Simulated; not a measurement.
# NaCl: the dielectric function

NaCl (space group Fm3̄m, No. 225); a = 5.620 Å. The run used LDA, from independent transitions between the bands, on a mesh of 10 × 10 × 10 k-points with the bands interpolated in between, with Gaussian lines of 0.17 eV full width.

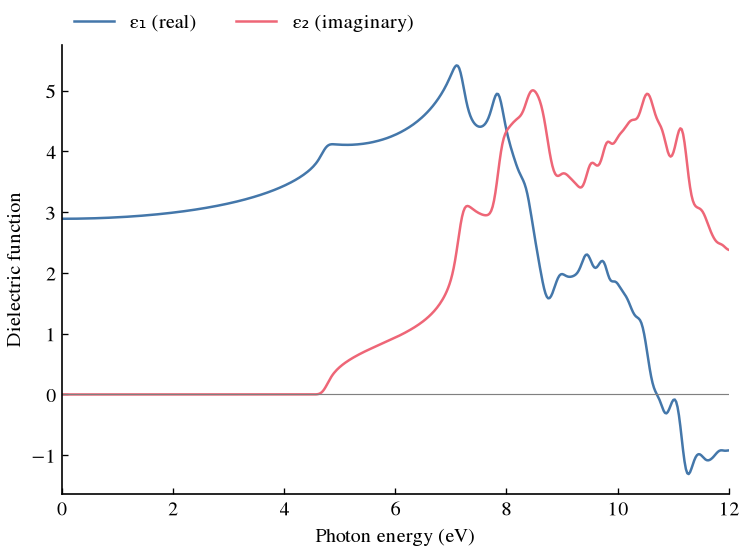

With the ions held still, the dielectric constant at zero frequency is 2.89; its root, 1.70, is the refractive index between the lattice vibrations and the gap. ε₂ is largest at 8.5 eV (5.01) and almost as large at 10.5 eV, with a further clear peak at 11.1 eV. ε₁ turns negative at 10.7 eV. The smallest vertical gap is 4.73 eV; what little ε₂ shows below it comes from the line width.

No excitons are included, and in a crystal with so wide a gap they dominate the measured onset. Local fields are left out too. Since LDA tends to underestimate gaps, a measured spectrum probably starts at higher energy, and what the run absorbs below the true gap is an error of the functional.

Values given without a source come from calculations.

Measured cost: 3.5 s on 4 threads of Intel Xeon Platinum 8488C (Sapphire Rapids), shared host (SCF, optical response and bands, LDA, NaCl, 2 atoms, k-mesh 7×7×7, cutoff 420 eV, dense mesh 10×10×10).
